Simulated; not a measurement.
# HfPbO3 (Pm-3m): following an unstable mode

Aim: this structure of HfPbO3 (Pm-3m) is to be tested for unstable modes, and one is followed downhill.

Main program and level: unnamed code; DFT PBEsol, scalar-relativistic, plane waves, PAW; PAW set soft_1.

## (1) Starting point

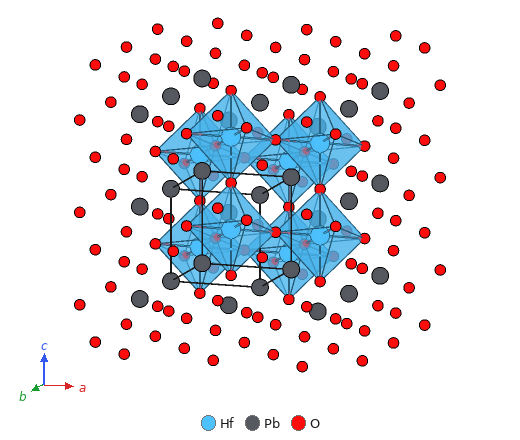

The starting structure, seen from a free direction (hafnium blue, lead dark grey, oxygen red). 2×2×2 cells are drawn. Some periodic images of atoms are drawn too.

## (2) Zone-centre response

The cell comes from relaxations at this level that are not shown. The zone centre is the only wavevector solved here; it holds the modes that light can see, as far as symmetry allows. The response to a homogeneous field gives the Born charges and the dielectric tensor, and its change with displacement the Raman tensors.

input.yaml reads:

```yaml
crystal:
  lattice:
    - [4.1192472419, 0.0, 0.0]
    - [0.0, 4.1192472419, 0.0]
    - [0.0, 0.0, 4.1192472419]
  atoms:
    - { symbol: Hf, position: [0.5, 0.5, 0.5] }
    - { symbol: Pb, position: [0.0, 0.0, 0.0] }
    - { symbol: O, position: [0.0, 0.5, 0.5] }
    - { symbol: O, position: [0.5, 0.0, 0.5] }
    - { symbol: O, position: [0.5, 0.5, 0.0] }
kpoints:
  mp_grid: { grid: [12, 12, 12] }
hamiltonian:
  xc: pbesol
  pseudopotentials: { kind: paw, paw: { folder: soft_1 }, xc_functional: pbe }
scf:
  occupations: { method: fixed }
output:
  eigenvalues: true
phonons:
  method: dfpt
  dielectric: true
  rigid_motions: translations
  raman: true
```

Started as:

```console
> dft run input.yaml --threads 4 --pin off --max-ram 10240MiB --backend cpu --events-out ev --progress --plain --runs-dir out
```

Numbers of over 12 decimals in the logs are rounded to 6 here.

What it wrote:

```text
Engine: dft, aarch64-unknown-linux-gnu
Pseudopotentials: kind: paw
Pseudopotential: Hf, paw, valence charge 26, recommended cutoff 420 eV (normal), soft_1/Hf.paw
Pseudopotential: Pb, paw, valence charge 14, recommended cutoff 420 eV (normal), soft_1/Pb.paw
Pseudopotential: O, paw, valence charge 6, recommended cutoff 420 eV (normal), soft_1/O.paw
Functional definition: PBEsol
  exchange = pbesol_x
  correlation = pbesol_c
Crystal: 5 atoms, lattice volume = 69.896 Å³
Basis set: ecut = 420 eV, 1357 PW (Γ), exchange–correlation on 60×60×60 points (8 copies of the dense FFT grid, shifted against one another)
Bands: 35, of which v1, the nominal top of the filled ones, is band 29 counted from 1 (28 counted from 0)
Symmetry: 48 space group operations
k-points: 518 of 1728 (irreducible under 2 space group operations, time reversal used)
Non-local potential: Hf, projectors of the file, l = 0: 3, l = 1: 2, l = 2: 2, l = 3: 3
Non-local potential: Pb, projectors of the file, l = 0: 2, l = 1: 2, l = 2: 2, l = 3: 1
Non-local potential: O, projectors of the file, l = 0: 2, l = 1: 2, l = 2: 1
PAW form: soft (Blöchl's): semilocal exchange-correlation on the pseudo side does not see the compensation charge
PAW frozen core: Hf, regenerated for the run's functional, and the local potential with it (the file was generated under x = pbe(κ = 0.804, μ = 0.219515), c = pbe(β = 0.066725))
PAW frozen core: Pb, regenerated for the run's functional, and the local potential with it (the file was generated under x = pbe(κ = 0.804, μ = 0.219515), c = pbe(β = 0.066725))
PAW frozen core: O, regenerated for the run's functional, and the local potential with it (the file was generated under x = pbe(κ = 0.804, μ = 0.219515), c = pbe(β = 0.066725))
PAW one-centre angular grid: Hf, 590 points (default); XC on 64 Gauss nodes
PAW one-centre angular grid: Pb, 590 points (default); XC on 64 Gauss nodes
PAW one-centre angular grid: O, 110 points (default); XC on 64 Gauss nodes
Initial density: superposition of atomic densities (chi_scale 0.1, normalization cell, long waves kept (reshape's long-wave potential 0.01 eV rms))
Initial wavefunctions: pseudopotential atomic-orbital guess
Functional: x = pbesol(κ = 0.804, μ = 0.123457), c = pbesol(β = 0.046)
SCF iter   1: F=—  HF=-29047.035969 eV  |F-HF|=—  |Δ(HF+E_count)|=         —  Δρ=9.24e-2  dr2=9.34e0  ethr=3.10e-3  ⟨swp⟩=4.3  Hψ=57342  notcnv=0  defer=1508
preconditioner: auto → Resta (q_TF=auto, 2.645 Å⁻¹)  ε∞=5.2  [insulator: Δε(μ)=1.546 eV  Ē_g=15.396 eV  n_scr=26 (ndim 8)  ℏωp=31.4 eV  f_vac=0.000  ε∞_Penn≈5.2]
SCF iter   2: F=—  HF=-29044.560342 eV  |F-HF|=—  |Δ(HF+E_count)|=    2.48e0  Δρ=4.23e-2  dr2=2.41e0  ethr=3.10e-3  ⟨swp⟩=3.0  Hψ=40526  notcnv=0  defer=1749
SCF iter   3: F=—  HF=-29043.760578 eV  |F-HF|=—  |Δ(HF+E_count)|=   8.00e-1  Δρ=3.10e-2  dr2=6.72e-1  ethr=3.10e-3  ⟨swp⟩=2.9  Hψ=40285  notcnv=0  defer=1781
SCF iter   4: F=—  HF=-29043.469997 eV  |F-HF|=—  |Δ(HF+E_count)|=   2.91e-1  Δρ=9.32e-3  dr2=4.95e-2  ethr=1.16e-3  ⟨swp⟩=2.4  Hψ=39220  notcnv=0  defer=1951
SCF iter   5: F=—  HF=-29043.475387 eV  |F-HF|=—  |Δ(HF+E_count)|=   5.39e-3  Δρ=5.47e-3  dr2=1.84e-2  ethr=8.53e-5  ⟨swp⟩=3.2  Hψ=34610  notcnv=0  defer=2032
SCF iter   6: F=—  HF=-29043.471007 eV  |F-HF|=—  |Δ(HF+E_count)|=   4.38e-3  Δρ=1.04e-3  dr2=1.04e-3  ethr=3.18e-5  ⟨swp⟩=2.2  Hψ=28865  notcnv=0  defer=2036
SCF iter   7: F=—  HF=-29043.470954 eV  |F-HF|=—  |Δ(HF+E_count)|=   5.29e-5  Δρ=4.71e-4  dr2=1.44e-4  ethr=1.79e-6  ⟨swp⟩=2.1  Hψ=33380  notcnv=0  defer=2049
SCF iter   8: F=—  HF=-29043.471042 eV  |F-HF|=—  |Δ(HF+E_count)|=   8.85e-5  Δρ=7.87e-5  dr2=4.22e-6  ethr=2.48e-7  ⟨swp⟩=2.0  Hψ=31872  notcnv=0  defer=1805
SCF iter   9: F=—  HF=-29043.471052 eV  |F-HF|=—  |Δ(HF+E_count)|=   9.17e-6  Δρ=1.90e-5  dr2=2.32e-7  ethr=7.28e-9  ⟨swp⟩=2.0  Hψ=32313  notcnv=0  defer=865
SCF iter  10: F=—  HF=-29043.471052 eV  |F-HF|=—  |Δ(HF+E_count)|=   3.67e-9  Δρ=2.55e-6  dr2=4.77e-9  ethr=4.01e-10  ⟨swp⟩=2.2  Hψ=29566  notcnv=0  defer=864
SCF iter  11: F=—  HF=-29043.471052 eV  |F-HF|=—  |Δ(HF+E_count)|=   1.80e-9  Δρ=1.04e-6  dr2=9.35e-10  ethr=8.23e-12  ⟨swp⟩=2.1  Hψ=28966  notcnv=0  defer=864
SCF iter  12: F=-29043.471052 eV  HF=-29043.471052 eV  |F-HF|=7.28e-12  |Δ(HF+E_count)|=  1.35e-10  Δρ=1.43e-7  dr2=1.44e-11  ethr=1.00e-12  ⟨swp⟩=12.1  Hψ=126291  notcnv=0
SCF 1 converged in 12 iterations: F = -29043.471052 eV  dr2 = 1.44e-11
  greatest PAW one-centre occupation: 0.999 electrons in one spin orbital (limit 2), on the Hf atom at site 0 (counted from 0), in its partial waves of l = 0
DFPT response loops at Γ: preconditioner auto → none (the input reference at scf.mixing.eps_inf says where Resta's filter doesn't serve); β = 0.50; Broyden in place of MSR1
── the response to a field inside a basis, on 12×12×12 k-points: an SCF that follows is theirs, and a resumed run solves both again ──
Bands: 30, of which v1, the nominal top of the filled ones, is band 29 counted from 1 (28 counted from 0)
k-points: 56
Initial density: handed on by an earlier stage of this run
Initial wavefunctions: pseudopotential atomic-orbital guess (no wavefunctions were taken with the density)
Eigensolver: Dense (56 Hₖ)
SCF iter   1: F=—  HF=-29043.450282 eV  |F-HF|=—  |Δ(HF+E_count)|=         —  Δρ=3.26e-4  dr2=1.25e-5  ethr=1.00e-1
preconditioner: auto → Resta (q_TF=auto, 2.645 Å⁻¹)  ε∞=6.2  [insulator: Δε(μ)=2.535 eV  Ē_g=14.636 eV  n_scr=26 (ndim 8)  ℏωp=33.2 eV  f_vac=0.004  ε∞_Penn≈6.2]
SCF iter   2: F=—  HF=-29043.450279 eV  |F-HF|=—  |Δ(HF+E_count)|=   3.44e-6  Δρ=1.67e-4  dr2=7.82e-6  ethr=2.15e-8
SCF iter   3: F=—  HF=-29043.450279 eV  |F-HF|=—  |Δ(HF+E_count)|=   1.58e-7  Δρ=8.62e-5  dr2=1.14e-6  ethr=1.35e-8
SCF iter   4: F=—  HF=-29043.450279 eV  |F-HF|=—  |Δ(HF+E_count)|=   1.40e-7  Δρ=5.10e-6  dr2=7.59e-9  ethr=1.96e-9
SCF iter   5: F=—  HF=-29043.450279 eV  |F-HF|=—  |Δ(HF+E_count)|=   1.49e-8  Δρ=2.91e-6  dr2=4.11e-9  ethr=1.31e-11
SCF iter   6: F=—  HF=-29043.450279 eV  |F-HF|=—  |Δ(HF+E_count)|=   4.40e-9  Δρ=8.19e-7  dr2=1.94e-10  ethr=7.09e-12
SCF iter   7: F=-29043.450279 eV  HF=-29043.450279 eV  |F-HF|=0.00e0  |Δ(HF+E_count)|=  1.46e-10  Δρ=1.38e-7  dr2=1.18e-11  ethr=1.00e-12
SCF 1 converged in 7 iterations: F = -29043.450279 eV  dr2 = 1.18e-11
DFPT response loops at Γ: mixed as the last ones told, above
DFPT response loops at Γ: mixed as the last ones told, above
SCF converged after 12 iterations
Free energy (F): -29043.471052 eV
Harris-Foulkes:  -29043.471052 eV  (|F-HF|=7.28e-12)
Internal energy: -29043.471052 eV  (E = F + TS)
E sigma→0 (E₀):  -29043.471052 eV
Fermi energy:    10.999067 eV
--- Per-component energies (eV) ---
  E_band       = -87.800536
  E_kinetic    = 1200.219404
  E_local      = -9383.699002  (includes V_loc(G=0)·N_el)
  E_nonlocal   = 537.156812
  E_hartree    = 4343.659631
  E_xc         = -681.925250
  E_vxc        = -665.892148  (∫ρ·V_xc dr)
  E_paw        = -18289.889735  (= ΣΔE_a)
  E_vpaw       = -462.907027  (= ΣTr[D̂ρ^β])
  E_aug_tail   = 0.002334  (compensation charges beyond the density's cutoff)
  E_ewald      = -6770.414334
  E_core_change = 1.419090  (= ΣΔE_core)
  E_smearing   = -0.000000  (= −TS)
  E_closure    = -0.000000  (closes the sum)
  Σ components = -29043.471052   (vs F -29043.471052, Δ=0.00e0)
--- Band table (eV; the first three rows and the last of 518) ---
  k-point 0: bands = [... 25 lower, 9.9845, 10.6338, 10.6338, 10.6338, 15.2000, 15.2000, 15.2000, 17.6031, ... 2 higher]
  k-point 1: bands = [... 25 lower, 9.9672, 10.4328, 10.6121, 10.6121, 15.2036, 15.3471, 15.3471, 17.1515, ... 2 higher]
  k-point 2: bands = [... 25 lower, 9.9202, 10.0529, 10.5781, 10.5781, 15.2134, 15.7159, 15.7159, 16.2495, ... 2 higher]
  k-point 517: bands = [... 25 lower, 7.0520, 10.9461, 10.9461, 10.9461, 16.8350, 16.8350, 16.8350, 19.1371, ... 2 higher]
--- Phonons (Γ-DFPT): 4 representative perturbations + reference, on 518 of 1728 k-points (Σ response iterations 16) ---
  k mesh reduced under 2 symmetry operations, with k and −k counted as one. Each operation leaves every solved perturbation unchanged. A smaller set is not considered because the run solves the response to a homogeneous field
  ASR residual: 7.000e-5 → 0.000e0 eV/Å²; symmetrization residual: 1.206e-5 eV/Å²
  ASR residual per site (eV/Å²): 2.75e-5 3.52e-5 7.00e-5 7.00e-5 7.00e-5
  Γ frequencies (cm⁻¹): -119.12 -119.12 -119.12 0.00 0.00 0.00 108.70 108.70 108.70 140.84 140.84 140.84 568.90 568.90 568.90
  ε∞ (high-frequency dielectric tensor):
        6.762493     0.000000     0.000000
        0.000000     6.762493     0.000000
        0.000000     0.000000     6.762493
  softest optical mode at Γ: -119.12 cm⁻¹; the repairs (sum rule, projections) moved no ω² at Γ by more than (2.07 cm⁻¹)²
  Born effective charges Z* (e; rows j = field, columns β = displacement):
    site 0:
         5.71244    0.00000   -0.00000
         0.00000    5.71244    0.00000
         0.00000    0.00000    5.71244
    site 1:
         3.92839    0.00000   -0.00000
        -0.00000    3.92839    0.00000
        -0.00000    0.00000    3.92839
    site 2:
        -4.65857   -0.00000   -0.00000
        -0.00000   -2.49113    0.00000
         0.00000    0.00000   -2.49113
    site 3:
        -2.49113    0.00000    0.00000
         0.00000   -4.65857    0.00000
         0.00000    0.00000   -2.49113
    site 4:
        -2.49113    0.00000   -0.00000
         0.00000   -2.49113   -0.00000
         0.00000   -0.00000   -4.65857
  Z* charge neutrality: 1.015e-3 e pre-enforcement
  solved inside a basis spanned on kpoints, on 12×12×12 k-points transformed towards the longest dipole: ε∞ is read to err by 1.9e-2, Z* by 2.8e-2 e (field_mesh: kpoints solves on kpoints); Z* is corrected for what the basis lacks
  Raman tensors (in the event stream and the table raman_tensors.tsv): an entry may err by 4.8e-3 Å², one of the second-order susceptibility by 7.1e-19 pm/V (basis, points and sum rule); their sum over the sites missed zero by 1.573e-20 Å² ahead of its enforcement
  optical modes at Γ without the LO–TO term, one row a degenerate level:
      ω (cm⁻¹)  modes    IR ((D/Å)²/amu)  static Raman (Å⁴/amu)  depolarisation
       -119.12      3            68.4890                 0.0000               —
        108.70      3             0.0000                 0.0000               —
        140.84      3            35.8419                 0.0000               —
        568.90      3            61.0551                 0.0000               —
  optical modes at Γ + LO–TO along q̂ = [1.0000, 0.0000, 0.0000]:
      ω (cm⁻¹)  modes    IR ((D/Å)²/amu)  static Raman (Å⁴/amu)  depolarisation
       -119.12      2            45.6594                 0.0000               —
         76.45      1             0.4158                 0.0000               —
        108.70      3             0.0000                 0.0000               —
        140.84      2            23.8946                 0.0000               —
        331.42      1            14.4284                 0.0000               —
        568.90      2            40.7034                 0.0000               —
        679.98      1            40.2845                 0.0000               —
  optical modes at Γ + LO–TO along q̂ = [0.0000, 1.0000, 0.0000]:
      ω (cm⁻¹)  modes    IR ((D/Å)²/amu)  static Raman (Å⁴/amu)  depolarisation
       -119.12      2            45.6594                 0.0000               —
         76.45      1             0.4158                 0.0000               —
        108.70      3             0.0000                 0.0000               —
        140.84      2            23.8946                 0.0000               —
        331.42      1            14.4284                 0.0000               —
        568.90      2            40.7034                 0.0000               —
        679.98      1            40.2845                 0.0000               —
  optical modes at Γ + LO–TO along q̂ = [0.0000, 0.0000, 1.0000]:
      ω (cm⁻¹)  modes    IR ((D/Å)²/amu)  static Raman (Å⁴/amu)  depolarisation
       -119.12      2            45.6594                 0.0000               —
         76.45      1             0.4158                 0.0000               —
        108.70      3             0.0000                 0.0000               —
        140.84      2            23.8946                 0.0000               —
        331.42      1            14.4284                 0.0000               —
        568.90      2            40.7034                 0.0000               —
        679.98      1            40.2845                 0.0000               —
```

Run time: 9.5 min. Hardware: 4 threads of Arm Neoverse V1, shared host; peak memory 4.8 GiB; 37 min of CPU time.

This step gave:

```yaml
gap_on_the_k_mesh: 2.380 eV
volume_per_atom: 13.98 Å³
sum_rule_residual_before_enforcement: 7.00e-5 eV/Å²
miss_of_the_charge_sum_rule: 0.001015 e
estimated_error_of_the_dielectric_tensor: 0.01888
estimated_error_of_the_born_charges: 0.02753 e
point_group: m-3m
highest_optical_mode_at_the_zone_centre_no_lo_to_term: 568.9 cm⁻¹
lowest_optical_zone_centre_mode: -119.1 cm⁻¹
mean_high_frequency_dielectric_constant: 6.763
largest_born_charge_third_of_the_trace: 5.712 e
top_of_the_zone_centre_spectrum_with_the_field: 680.0 cm⁻¹
```

Without the LO-TO term. Patterns of degenerate modes are one choice out of their space. The modes at Γ (shares of kinetic energy by element, %) (negative means imaginary):

```csv
mode,frequency (cm⁻¹),symmetry,Hf %,Pb %,O %
1,-119.1,T1u,5,33,62
2,-119.1,T1u,5,33,62
3,-119.1,T1u,5,33,62
4,0.0,acoustic,41,48,11
5,0.0,acoustic,41,48,11
6,0.0,acoustic,41,48,11
7,108.7,T2u,0,0,100
8,108.7,T2u,0,0,100
9,108.7,T2u,0,0,100
10,140.8,T1u,51,19,30
11,140.8,T1u,51,19,29
12,140.8,T1u,51,19,29
13,568.9,T1u,2,0,98
14,568.9,T1u,2,0,98
15,568.9,T1u,2,0,98
```

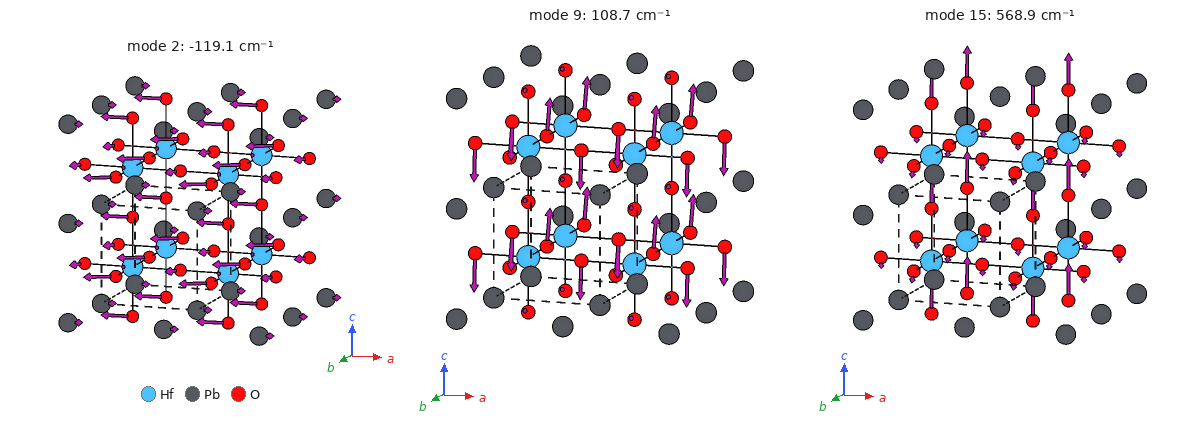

Displacement patterns of modes 2, 9 and 15 at Γ; arrows are exaggerated. 2×2×2 cells are drawn. Some periodic images of atoms are drawn too.

Before it was imposed, the acoustic sum rule was missed by 7.0e-5 eV/Å² and the charge sum rule by 0.0010 e. Small misses are needed for a sound result but don't prove that mesh and cutoff are converged. The lowest optical mode is imaginary, 119.1i cm⁻¹, so the energy falls along it.

## (3) The mode frozen in, largest atomic shift 0 Å

The mode followed lies at Γ with frequency 119.1i cm⁻¹ and is 3-fold degenerate, the softest among the wavevectors solved. At small amplitude the distorted cell has space group no. 38 by a symmetry search on the positions. The undistorted cell that holds it gives the zero of energy on the same k mesh.

Edit input.yaml of step 2 so:

```diff
@@ -17,9 +17,6 @@
 scf:
-  occupations: { method: fixed }
+  occupations: { method: gaussian, width: 0.02 }
 output:
+  forces: true
+  stress: true
   eigenvalues: true
-phonons:
-  method: dfpt
-  dielectric: true
-  rigid_motions: translations
-  raman: true
```

What it wrote:

```text
[...]
Crystal: 5 atoms, lattice volume = 69.896 Å³
Basis set: ecut = 420 eV, 1357 PW (Γ), exchange–correlation on 60×60×60 points (8 copies of the dense FFT grid, shifted against one another)
Bands: 35, of which v1, the nominal top of the filled ones, is band 29 counted from 1 (28 counted from 0)
Symmetry: 48 space group operations
[...]
k-points: 84 of 1728
[...]
--- Band table (eV; the first three rows and the last of 84) ---
  k-point 0: bands = [... 25 lower, 9.9845, 10.6338, 10.6338, 10.6338, 15.2000, 15.2000, 15.2000, 17.6031]
  k-point 1: bands = [... 25 lower, 9.9672, 10.4328, 10.6121, 10.6121, 15.2036, 15.3470, 15.3470, 17.1515]
  k-point 2: bands = [... 25 lower, 9.9202, 10.0529, 10.5781, 10.5781, 15.2133, 15.7159, 15.7159, 16.2495]
  k-point 83: bands = [... 25 lower, 7.0520, 10.9461, 10.9461, 10.9461, 16.8350, 16.8350, 16.8350, 19.1371]
[key lines of the parts left out:]
SCF converged after 10 iterations
Free energy (F): -29043.471052 eV
Fermi energy:    12.189266 eV
P = ⅓ Tr σ = -0.0029 GPa (-0.029 kbar)
```

It took 4.1 s on 4 threads; peak memory 0.48 GiB.

This step gave:

- pressure: -0.002879 GPa
- energy from the undistorted cell: 0 meV/atom

At this level the gap is 2.38 eV on the k-mesh of the self-consistent run, which can miss the band edges.

## (4) The mode frozen in, largest atomic shift 0.32 Å

The atoms are moved along the unstable eigenvector, the largest shift by 0.32 Å, with the cell fixed.

input.yaml, the sections that differ from step 3:

```yaml
crystal:
  lattice:
    - [4.1192472419, 0.0, 0.0]
    - [0.0, 4.1192472419, 0.0]
    - [0.0, 0.0, 4.1192472419]
  atoms:
    - { symbol: Hf, position: [0.5, 0.4928462024, 0.4928462024] }
    - { symbol: Pb, position: [0.0, 0.0165505861, 0.0165505861] }
    - { symbol: O, position: [0.0, 0.4450690486, 0.4450690486] }
    - { symbol: O, position: [0.5, -0.0246733003, 0.4450690486] }
    - { symbol: O, position: [0.5, 0.4450690486, -0.0246733003] }
# kpoints, hamiltonian, scf, output: as in step 3
```

What it wrote:

```text
[...]
Crystal: 5 atoms, lattice volume = 69.896 Å³
Basis set: ecut = 420 eV, 1357 PW (Γ), exchange–correlation on 60×60×60 points (8 copies of the dense FFT grid, shifted against one another)
Bands: 35, of which v1, the nominal top of the filled ones, is band 29 counted from 1 (28 counted from 0)
Symmetry: 4 space group operations
[...]
k-points: 301 of 1728 (time reversal used)
[...]
k-point 0: bands = [... 25 lower, 9.9109, 10.1683, 10.1831, 10.5917, 15.2326, 15.6741, 15.8224, 17.1115, ... 1 higher]
  k-point 1: bands = [... 25 lower, 9.8568, 10.1623, 10.1681, 10.5273, 15.2971, 15.7432, 15.8669, 16.8869, ... 1 higher]
  k-point 2: bands = [... 25 lower, 9.7868, 10.0239, 10.1735, 10.4531, 15.3982, 15.9872, 16.0291, 16.1997, ... 1 higher]
  k-point 300: bands = [... 25 lower, 7.2410, 10.7566, 10.8662, 10.9499, 16.9809, 17.1869, 17.2451, 18.5552, ... 1 higher]
[key lines of the parts left out:]
SCF converged after 10 iterations
Free energy (F): -29043.567753 eV
Fermi energy:    12.312518 eV
P = ⅓ Tr σ = 0.2485 GPa (2.485 kbar)
```

It took 25 s on 4 threads; peak memory 0.78 GiB; 99 s of CPU time.

This step gave:

| Item | Value |
| --- | --- |
| pressure | 0.2485 GPa |
| gap on the k-mesh | 2.497 eV |
| energy from the undistorted cell | -19.34 meV/atom |

The energy, extrapolated to zero smearing, is -19.34 meV/atom against the undistorted cell.

The run ends at a pressure of 0.25 GPa, with forces up to 0.63 eV/Å.

## (5) Energy along the mode, all amplitudes (two of the runs are shown above)

An imaginary frequency means negative curvature, so the energy should fall and then rise again as anharmonic terms take over.

This step gave:

```
depth at the lowest point sampled  : 19.34 meV/atom
largest atomic shift at that point : 0.32 Å
```

Table of energy from the parent by largest atomic shift:

| largest atomic shift (Å) | energy from the parent (meV/atom) |
| --- | --- |
| 0.000 | 0 |
| 0.040 | -0.474 |
| 0.080 | -1.86 |
| 0.140 | -5.42 |
| 0.220 | -11.9 |
| 0.320 | -19.3 |
| 0.450 | -16.9 |
| 0.600 | 33.1 |

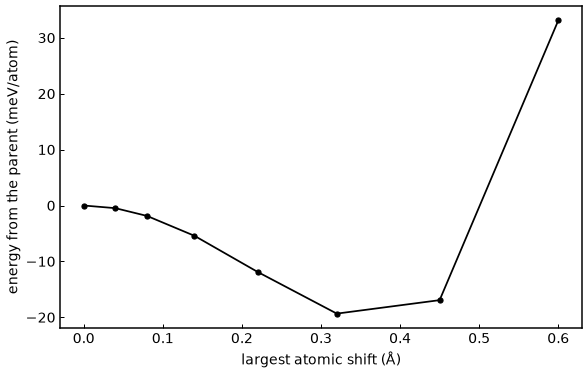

Energy from the parent, plotted against largest atomic shift.

Displacement at unit largest shift by atom:

| atom | x (Å) | y (Å) | z (Å) | size |
| --- | --- | --- | --- | --- |
| Hf1 | 0.000 | -0.092 | -0.092 | 0.130 |
| Pb2 | 0.000 | 0.213 | 0.213 | 0.301 |
| O3 | 0.000 | -0.707 | -0.707 | 1.000 |
| O4 | 0.000 | -0.318 | -0.707 | 0.775 |
| O5 | 0.000 | -0.707 | -0.318 | 0.775 |

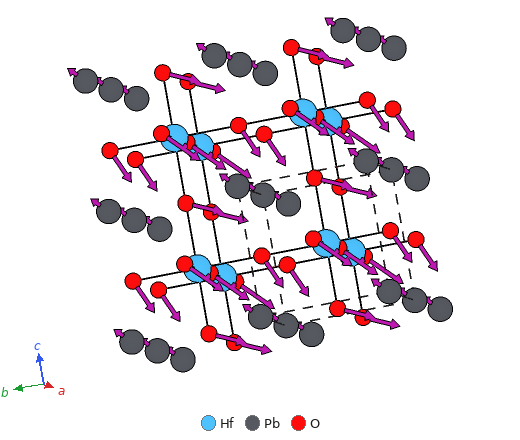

Displacement at unit largest shift as arrows, the longest 1.000 Å. 2×2×2 cells are drawn. Some periodic images of atoms are drawn too.

The lowest of the steps tried is at 0.32 Å, 19.3 meV/atom below the parent; the bottom of the well need not coincide with a step.

[end of part 1 of 3]

[Logs are printed without paths, hosts, clocks, repeated set-up lines and the standing remarks that a program may print on its own settings, such as how far it seeks lower states.]

[Hosts, paths, dates, database ids (printed as entryN), source tags and the programs' standing remarks are cut or masked in the printed files.]
